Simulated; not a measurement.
**Single-point calculation, with input and output: CoSi₂ (part 1 of 2)**

CoSi₂ (Fm-3m, 3 atoms in the cell), computed with DFT, PBEsol, plane waves, PAW, spin-polarised.

The structure derives from an entry of the Crystallography Open Database. Figures and captions count atoms from 1; the log counts them from 0 in places.

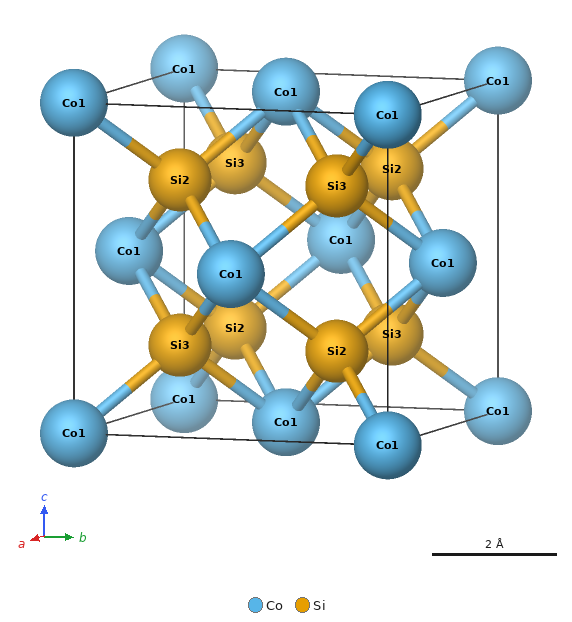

**Figure 1.** The input geometry (ball-and-stick view of the cell 4 times as large as that of the calculation, set on its symmetry axes, seen slightly off an axis; atoms are numbered from 1 in the order of the input). An atom can appear more than once, as a periodic image. Near neighbours in the periodic cell (some may lie outside the picture): Co has 8 Si at 2.32 Å; Si has 4 Co at 2.32 Å.

Input file
```yaml
crystal:
  lattice:
    - [0.0, 2.6824999877, 2.6824999877]
    - [2.6824999877, 0.0, 2.6824999877]
    - [2.6824999877, 2.6824999877, 0.0]
  atoms:
    - { symbol: Co, position: [0.0, 0.0, 0.0], spin: 1.5 }
    - { symbol: Si, position: [0.25, 0.25, 0.25] }
    - { symbol: Si, position: [0.75, 0.75, 0.75] }
basis:
  ecutwfc: 420
  ecutrho_ratio: 4
kpoints:
  mp_grid: { grid: [8, 8, 8] }
hamiltonian:
  xc: pbesol
scf:
  occupations: { method: gaussian, width: 0.05 }
  mixing: { algorithm: anderson, beta: 0.2 }
output:
  forces: true
  stress: true
  write_density: true
  write_potential: true
  elf: true
  volumetric_format: npy
magnetization:
  spin_polarized: true
```

Hardware: 4 threads of Arm Neoverse V1, 24 GiB of memory available, shared host.

Launched with:
```bash
dft run input.yaml --threads 4 --pin off --max-ram 8192MiB --backend cpu --events-out ev --progress --plain --runs-dir out
```

Output
```
Engine: dft, aarch64-unknown-linux-gnu
Pseudopotentials: kind: paw
Pseudopotential: Co, paw, valence charge 17, recommended cutoff 420 eV (normal), Co.paw
Pseudopotential: Si, paw, valence charge 4, recommended cutoff 420 eV (normal), Si.paw
Functional definition: PBEsol
  exchange = pbesol_x
  correlation = pbesol_c
Crystal: 3 atoms, lattice volume = 38.606 Å³
Basis set: ecut = 420 eV, 749 PW (Γ), exchange–correlation on 54×54×54 points (8 copies of the dense FFT grid, shifted against one another)
Bands: 18, of which v1, the nominal top of the filled ones, is band 13 counted from 1 (12 counted from 0)
Symmetry: 48 space group operations
Space group: Fm-3m (ITA 225), of the structure as read, at distance tolerance 3.4e-5 Å
Magnetic group: BNS 225.116 (UNI 1618), of the structure as read, at distance tolerance 3.4e-5 Å
k-points: 29 of 512
Non-local potential: Co, projectors of the file, l = 0: 3, l = 1: 2, l = 2: 3, l = 3: 1
Non-local potential: Si, projectors of the file, l = 0: 2, l = 1: 2, l = 2: 2
PAW form: soft (Blöchl's): semilocal exchange-correlation on the pseudo side does not see the compensation charge
PAW frozen core: Co, regenerated for the run's functional, and the local potential with it (the file was generated under x = pbe(κ = 0.804, μ = 0.2195149727645171), c = pbe(β = 0.06672455060314922))
PAW frozen core: Si, regenerated for the run's functional, and the local potential with it (the file was generated under x = pbe(κ = 0.804, μ = 0.2195149727645171), c = pbe(β = 0.06672455060314922))
PAW one-centre angular grid: Co, 590 points (default); XC on 64 Gauss nodes
PAW one-centre angular grid: Si, 110 points (default); XC on 64 Gauss nodes
Initial density: superposition of atomic densities (chi_scale 0.1, normalization cell)
Starting moments: Σ|m| = 1.5 μB on 1 of 3 sites
Initial wavefunctions: pseudopotential atomic-orbital guess
Functional: x = pbesol(κ = 0.804, μ = 0.12345679012345678), c = pbesol(β = 0.046)
SCF iter   1: F=—  HF=-6336.742494 eV  |F-HF|=—  |Δ(HF+E_count)|=         —  Δρ=1.31e-1 (↑1.31e-1 ↓6.56e-2)  dr2=1.72e0  dr2_m=3.12e0  M=0.152 μB ∫|m|=0.259 μB  β_m=0.22  ethr=3.10e-3  ⟨swp⟩=5.6  Hψ=5252  notcnv=0
Mixer restart at iter 1: flushing history
preconditioner: auto → Kerker (q_TF=auto, 2.538 Å⁻¹)  [metal: Δε(μ)=0.047 eV  Ē_g=8.758 eV  σ=0.050 eV  W_gap=0.49  n_scr=14 (ndim 8)  ℏωp=24.6 eV  f_vac=0.000  D(μ)=1.42/eV (n_scr^D=14)]
spin=Collinear: Kerker preconditioning applied to the charge; magnetization (m = ρ↑ − ρ↓) channel mixes plain (no charge-response kernel on spin).
SCF iter   2: F=—  HF=-6336.127825 eV  |F-HF|=—  |Δ(HF+E_count)|=   6.15e-1  Δρ=8.22e-2 (↑8.22e-2 ↓7.39e-2)  dr2=8.09e-1  dr2_m=1.99e0  M=0.152 μB ∫|m|=0.220 μB  β_m=0.23  ethr=3.10e-3  ⟨swp⟩=2.4  Hψ=1889  notcnv=0  defer=71  κ⁻¹=1.0e0(r=1)
SCF iter   3: F=—  HF=-6336.540219 eV  |F-HF|=—  |Δ(HF+E_count)|=   4.12e-1  Δρ=6.58e-2 (↑4.50e-2 ↓6.58e-2)  dr2=9.36e-1  dr2_m=9.81e-1  M=0.144 μB ∫|m|=0.168 μB  β_m=0.20  ethr=3.10e-3  ⟨swp⟩=1.1  Hψ=1051  notcnv=0  defer=70  κ⁻¹=5.8e-3(r=2)
SCF iter   4: F=—  HF=-6337.856186 eV  |F-HF|=—  |Δ(HF+E_count)|=    1.32e0  Δρ=1.24e-2 (↑1.20e-2 ↓1.24e-2)  dr2=2.23e-1  dr2_m=1.44e-3  M=0.000 μB ∫|m|=0.019 μB  β_m=0.20  ethr=3.10e-3  ⟨swp⟩=3.3  Hψ=2088  notcnv=0  defer=77  κ⁻¹=5.8e-6(r=3)
SCF iter   5: F=—  HF=-6337.685846 eV  |F-HF|=—  |Δ(HF+E_count)|=   1.70e-1  Δρ=2.80e-2 (↑2.80e-2 ↓5.41e-3)  dr2=2.35e-1  dr2_m=5.53e-2  M=-0.018 μB ∫|m|=0.027 μB  β_m=0.20  ethr=8.91e-4  ⟨swp⟩=2.2  Hψ=2459  notcnv=0  defer=78  κ⁻¹=7.9e-7(r=4)
SCF iter   6: F=—  HF=-6337.656294 eV  |F-HF|=—  |Δ(HF+E_count)|=   2.96e-2  Δρ=7.92e-3 (↑7.92e-3 ↓6.97e-3)  dr2=5.71e-2  dr2_m=1.50e-4  M=0.001 μB ∫|m|=0.003 μB  β_m=0.20  ethr=8.91e-4  ⟨swp⟩=2.2  Hψ=1604  notcnv=0  defer=78  κ⁻¹=4.4e-7(r=5)
SCF iter   7: F=—  HF=-6337.690474 eV  |F-HF|=—  |Δ(HF+E_count)|=   3.42e-2  Δρ=3.51e-3 (↑3.51e-3 ↓2.83e-3)  dr2=1.44e-2  dr2_m=6.70e-5  M=-0.000 μB ∫|m|=0.002 μB  β_m=0.80  ethr=2.29e-4  ⟨swp⟩=2.1  Hψ=1595  notcnv=0  defer=78  κ⁻¹=4.0e-7(r=6)
SCF iter   8: F=—  HF=-6337.697084 eV  |F-HF|=—  |Δ(HF+E_count)|=   6.61e-3  Δρ=2.89e-3 (↑1.14e-3 ↓2.89e-3)  dr2=1.97e-3  dr2_m=1.01e-3  M=-0.004 μB ∫|m|=0.006 μB  β_m=0.61  ethr=5.76e-5  ⟨swp⟩=2.0  Hψ=2186  notcnv=0  defer=78  κ⁻¹=3.0e-7(r=7)
SCF iter   9: F=—  HF=-6337.698302 eV  |F-HF|=—  |Δ(HF+E_count)|=   1.22e-3  Δρ=1.48e-3 (↑9.73e-4 ↓1.48e-3)  dr2=5.89e-4  dr2_m=3.87e-4  M=-0.004 μB ∫|m|=0.007 μB  β_m=0.80  ethr=7.87e-6  ⟨swp⟩=2.5  Hψ=1642  notcnv=0  defer=78  κ⁻¹=8.9e-7(r=7)
SCF iter  10: F=—  HF=-6337.697851 eV  |F-HF|=—  |Δ(HF+E_count)|=   4.51e-4  Δρ=2.06e-3 (↑2.06e-3 ↓1.43e-3)  dr2=2.78e-3  dr2_m=4.99e-5  M=-0.003 μB ∫|m|=0.005 μB  β_m=0.28  ethr=2.35e-6  ⟨swp⟩=2.0  Hψ=1931  notcnv=0  defer=78  κ⁻¹=4.0e-7(r=7)
SCF iter  11: F=—  HF=-6337.699625 eV  |F-HF|=—  |Δ(HF+E_count)|=   1.77e-3  Δρ=1.09e-3 (↑1.03e-3 ↓1.09e-3)  dr2=1.14e-3  dr2_m=2.55e-6  M=-0.002 μB ∫|m|=0.002 μB  β_m=0.52  ethr=2.35e-6  ⟨swp⟩=2.0  Hψ=1747  notcnv=0  defer=78  κ⁻¹=2.7e-7(r=7)
SCF iter  12: F=—  HF=-6337.699956 eV  |F-HF|=—  |Δ(HF+E_count)|=   3.31e-4  Δρ=4.18e-4 (↑4.18e-4 ↓3.84e-4)  dr2=1.18e-4  dr2_m=5.52e-7  M=0.000 μB ∫|m|=0.001 μB  β_m=0.26  ethr=2.35e-6  ⟨swp⟩=2.4  Hψ=1533  notcnv=0  defer=78  κ⁻¹=2.8e-6(r=7)
SCF iter  13: F=—  HF=-6337.700313 eV  |F-HF|=—  |Δ(HF+E_count)|=   3.57e-4  Δρ=1.83e-4 (↑1.80e-4 ↓1.83e-4)  dr2=3.59e-5  dr2_m=4.77e-7  M=0.000 μB ∫|m|=0.001 μB  β_m=0.26  ethr=4.73e-7  ⟨swp⟩=2.0  Hψ=1774  notcnv=0  defer=78  κ⁻¹=3.4e-6(r=7)
SCF iter  14: F=—  HF=-6337.700378 eV  |F-HF|=—  |Δ(HF+E_count)|=   6.56e-5  Δρ=8.59e-5 (↑8.59e-5 ↓7.71e-5)  dr2=6.42e-6  dr2_m=5.32e-7  M=0.001 μB ∫|m|=0.001 μB  β_m=0.27  ethr=1.43e-7  ⟨swp⟩=2.4  Hψ=1642  notcnv=0  defer=78  κ⁻¹=7.5e-7(r=7)
SCF iter  15: F=—  HF=-6337.700418 eV  |F-HF|=—  |Δ(HF+E_count)|=   3.96e-5  Δρ=6.32e-5 (↑5.51e-5 ↓6.32e-5)  dr2=2.92e-6  dr2_m=3.50e-8  M=0.000 μB ∫|m|=0.000 μB  β_m=0.27  ethr=2.57e-8  ⟨swp⟩=2.1  Hψ=1760  notcnv=0  defer=78  κ⁻¹=3.7e-7(r=7)
SCF iter  16: F=—  HF=-6337.700418 eV  |F-HF|=—  |Δ(HF+E_count)|=   1.91e-7  Δρ=8.80e-6 (↑7.07e-6 ↓8.80e-6)  dr2=2.89e-8  dr2_m=9.74e-9  M=0.000 μB ∫|m|=0.000 μB  β_m=0.26  ethr=1.17e-8  ⟨swp⟩=2.0  Hψ=1727  notcnv=0  defer=78  κ⁻¹=1.9e-7(r=7)
SCF iter  17: F=—  HF=-6337.700418 eV  |F-HF|=—  |Δ(HF+E_count)|=   5.87e-8  Δρ=4.97e-6 (↑4.72e-6 ↓4.97e-6)  dr2=2.25e-8  dr2_m=3.06e-10  M=0.000 μB ∫|m|=0.000 μB  β_m=0.25  ethr=1.16e-10  ⟨swp⟩=2.0  Hψ=1708  notcnv=0  defer=78  κ⁻¹=4.1e-7(r=7)
iter 18 did not close the SCF: its close was put off for a magnetic moment that had not settled (scf_convergence_deferred on its scf_iter line)
SCF iter  18: F=-6337.700418 eV  HF=-6337.700418 eV  |F-HF|=1.10e-9  |Δ(HF+E_count)|=   7.08e-8  Δρ=1.62e-6 (↑1.52e-6 ↓1.62e-6)  dr2=6.10e-10  dr2_m=5.06e-10  M=-0.000 μB ∫|m|=0.000 μB  β_m=0.22  ethr=9.01e-11  ⟨swp⟩=10.4  Hψ=6885  notcnv=0  κ⁻¹=4.6e-8(r=7)
iter 19 did not close the SCF: its close was put off for a magnetic moment that had not settled (scf_convergence_deferred on its scf_iter line)
SCF iter  19: F=-6337.700418 eV  HF=-6337.700418 eV  |F-HF|=6.61e-9  |Δ(HF+E_count)|=   1.33e-9  Δρ=4.36e-6 (↑2.86e-6 ↓4.36e-6)  dr2=1.42e-8  dr2_m=2.16e-10  M=-0.000 μB ∫|m|=0.000 μB  β_m=0.21  ethr=2.44e-12  ⟨swp⟩=4.7  Hψ=5036  notcnv=0  κ⁻¹=2.3e-8(r=7)
iter 20 did not close the SCF: its close was put off for a magnetic moment that had not settled (scf_convergence_deferred on its scf_iter line)
SCF iter  20: F=-6337.700418 eV  HF=-6337.700418 eV  |F-HF|=7.40e-10  |Δ(HF+E_count)|=  5.61e-10  Δρ=1.48e-6 (↑1.48e-6 ↓7.06e-7)  dr2=1.25e-9  dr2_m=9.17e-11  M=0.000 μB ∫|m|=0.000 μB  β_m=0.27  ethr=2.44e-12  ⟨swp⟩=4.7  Hψ=5014  notcnv=0  κ⁻¹=1.0e-7(r=7)
SCF iter  21: F=-6337.700418 eV  HF=-6337.700418 eV  |F-HF|=1.69e-9  |Δ(HF+E_count)|=  1.27e-11  Δρ=1.68e-6 (↑1.68e-6 ↓1.37e-6)  dr2=2.72e-9  dr2_m=1.72e-11  M=0.000 μB ∫|m|=0.000 μB  ethr=2.44e-12  ⟨swp⟩=4.2  Hψ=4623  notcnv=0
SCF 1 converged in 21 iterations: F = -6337.700418 eV  dr2 = 2.72e-9
  greatest PAW one-centre occupation: 1.000 electrons in one spin orbital (limit 2), on the Co atom at site 0 (counted from 0), in its partial waves of l = 1
```

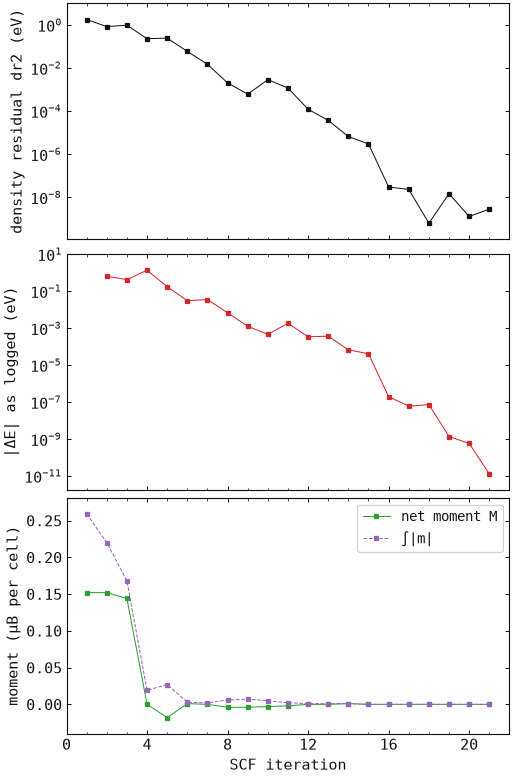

**Figure 2.** Convergence of the self-consistent field: density residual dr2, size of the energy change and magnetic moment against the SCF iteration. The residual falls unevenly and jumps up by a factor of two or more 3 times on the way down. The net moment goes from 0.2 to 0.0 μB per cell, and ∫|m| falls to zero.

Timing: the run behind this (3 atoms in its input) took 2.4 s of wall time on 4 threads of Arm Neoverse V1. The machine was shared, so the time is rough. The program was a development build.
